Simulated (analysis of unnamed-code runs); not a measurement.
# Gap states of V_Ge in a monolayer of GeS

A Ge vacancy (V_Ge) in a single layer of GeS, cut from the Pnma crystal, in a cell of 48 atoms before the defect (PBE). None of the levels drawn is filled.

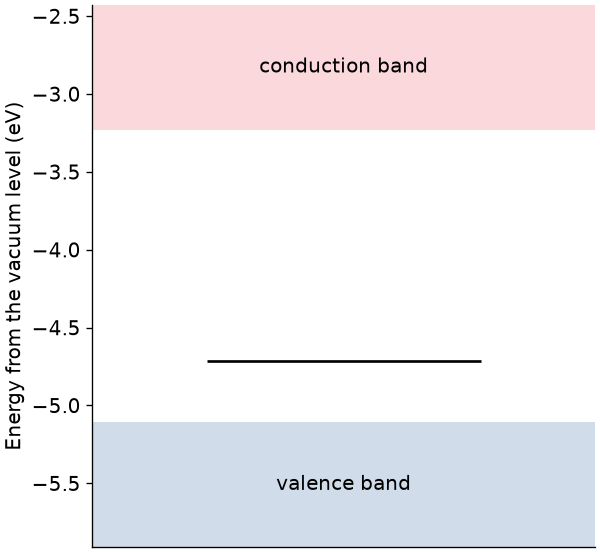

The host's gap runs from 5.11 to 3.23 eV below the vacuum, so it is 1.88 eV wide. PBE makes the gap too small as a rule. More than 0.15 eV from its edges the defect has no filled level, and one empty one, 0.39 eV above the valence edge. The neutral defect costs 1.33 eV under Ge-rich and 0.85 eV under S-rich conditions. The layer was cut from the bulk crystal; whether it can stand alone isn't tested. These are one-particle levels of the neutral defect at the zone centre; they show where charge could go, not at which Fermi level the charge changes.

Unless a measurement is named, the values are calculated.

Wall times in the study that this comes from, which may hold more runs than are used here (cutoff 420 eV), all on 1 × NVIDIA GB200 (shared by up to 2 runs) with 32 threads of Arm Neoverse V2, shared host:

| run | level | formula | atoms | charge | k-mesh | wall time |
| --- | --- | --- | --- | --- | --- | --- |
| cell relaxation | PBE | GeS | 4 | 0 | 8×9×1 | 5.3 s |
| SCF | PBE | GeS | 48 | 0 | 1×1×1 | 1.3 s |
| relaxation of atoms | PBE | GeS | 48 | 0 | 1×1×1 | 3 s |
| SCF and bands | PBE | GeS | 4 | 0 | 3×4×1 | 2.5 s |
| relaxation of atoms | PBE | Ge23S24 | 47 | 0 | 1×1×1 | 4.7 s |
| relaxation of atoms | PBE, spin-polarised | Ge23S24 | 47 | 0 | 1×1×1 | 9.7 s |
| relaxation of atoms | PBE, spin-polarised | Ge23S24 | 47 | +1 | 1×1×1 | 19 s |
| SCF | PBE | Ge23S24 | 47 | 0 | 1×1×1 | 4.8 s |
| SCF | PBE, spin-polarised | Ge23S24 | 47 | 0 | 1×1×1 | 9 s |
| SCF | PBE, spin-polarised | Ge23S24 | 47 | +1 | 1×1×1 | 4.5 s |
